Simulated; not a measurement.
# EPR of O₂⁻ on an F site in ScF₃, from first principles

Density-functional theory (PBE) gave the hyperfine couplings of this centre in ScF₃ (spin 1/2), and a spin Hamiltonian with them the powder spectrum at 9.7 GHz, with a chosen line width of 1 mT. Nothing here is fitted to an experiment.

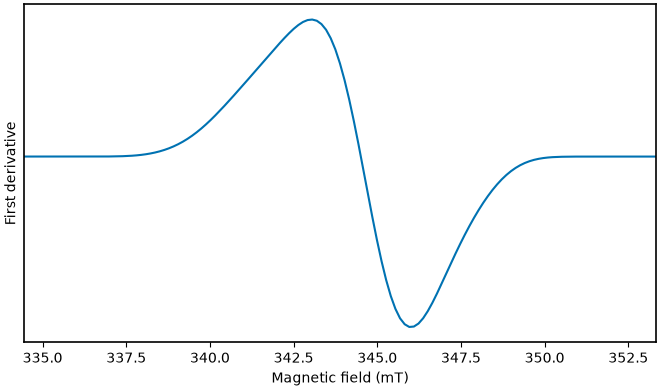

| nucleus | number | abundance (%) | A_iso (MHz) | principal values (MHz) |
| --- | --- | --- | --- | --- |
| ¹⁷O | 1 | 0.04 | −24.4 | −218.4, 70.2, 74.9 |
| ¹⁷O | 1 | 0.04 | −22.9 | −164.7, 46.1, 50.0 |
| ¹⁹F | 1 | 100 | 25.6 | 5.6, 6.7, 64.5 |
| ¹⁹F | 1 | 100 | 22.4 | 10.2, 10.8, 46.3 |
| ¹⁹F | 1 | 100 | 14.6 | 3.1, 4.4, 36.3 |
| ¹⁹F | 1 | 100 | 17.7 | 7.8, 9.1, 36.3 |

The strongest coupling in the table to an abundant isotope is that of the ¹⁹F nucleus: 6 to 64 MHz depending on the direction of the field, up to 2.29 mT. By itself it splits the signal into 2 lines. With LDA the isotropic part of this coupling is 24.4 in place of 25.6 MHz, so it depends on the functional. Only the six kinds of nuclei with the strongest couplings are listed. Because g depends on direction (from 2.003 to 2.027), the signal would spread from 341.8 to 346.0 mT even without any nuclei. The g shifts come from orbital moments inside spheres around the atoms. The cell has 33 atoms, which puts neighbouring centres 7.7 Å apart. That is far more crowded than in a dilute crystal. Atoms that lie as near to a neighbouring centre as to this one are left out.

Values given without a source come from calculations.

Wall times in the study that this comes from, which may hold more runs than are used here (Sc8O2F23, 33 atoms), on shared hosts:

| program | run | level | k-mesh | cutoff | hardware | wall time |
| --- | --- | --- | --- | --- | --- | --- |
| unnamed code | relaxation of atoms and fields at the nuclei | PBE, spin-polarised | 1×1×1 | 420 eV | 4 threads of Arm Neoverse V1 | 44 s |
| unnamed code | SCF and fields at the nuclei | PBE, spin-polarised | 2×2×2 | 420 eV | 4 threads of Arm Neoverse V1 | 46 s |
| unnamed code | SCF and fields at the nuclei | LDA, spin-polarised | 2×2×2 | 420 eV | 4 threads of Arm Neoverse V1 | 35 s |
| unnamed code | SCF and fields at the nuclei | PBE0, spin-polarised | 1×1×1 | 420 eV | 4 threads of Arm Neoverse V1 | 67 s |
